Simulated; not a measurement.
# Se on the S site in MgSc₂S₄: how the atoms around it move

Se on the S site in MgSc₂S₄, a crystal with space group Fd3̄m: charge state −1, in a supercell of 56 atoms whose total spin moment was set to 1 μB. The atoms were relaxed with PBEsol.

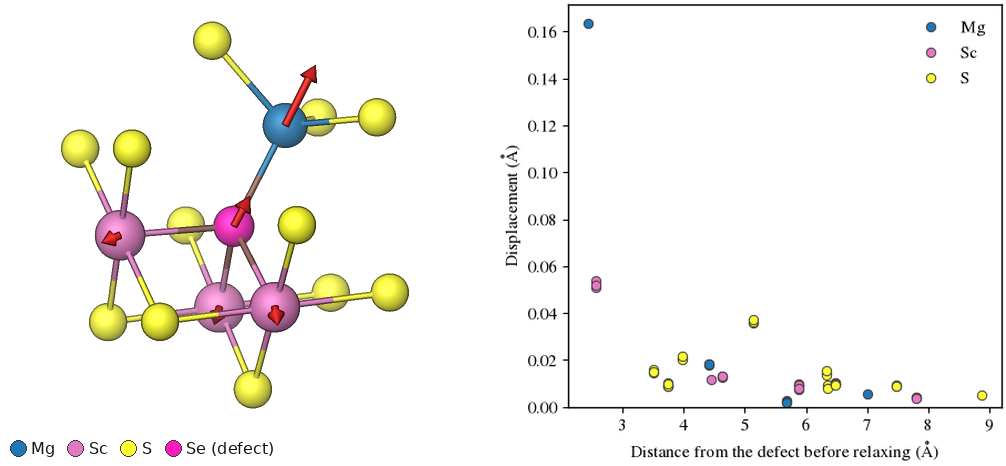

Left: the surroundings of the defect before relaxing, with arrows 9 times as long as the displacements. Right: how far each other atom moves.

The nearest neighbours of the Se atom are one Mg and three Sc. Their distance from it grows from 2.53 to 2.62 Å on average. The largest displacement of another atom is 0.16 Å; beyond 5.3 Å, half the shortest distance between a defect and its periodic image, no atom moves by more than 0.02 Å.

Cost of the run (relaxation of atoms, PBEsol, spin-polarised, Mg8Sc16SeS31, 56 atoms, charge -1, k-mesh 1×1×1, cutoff 420 eV): 70 s of wall time on 4 threads of Arm Neoverse V2, shared host.
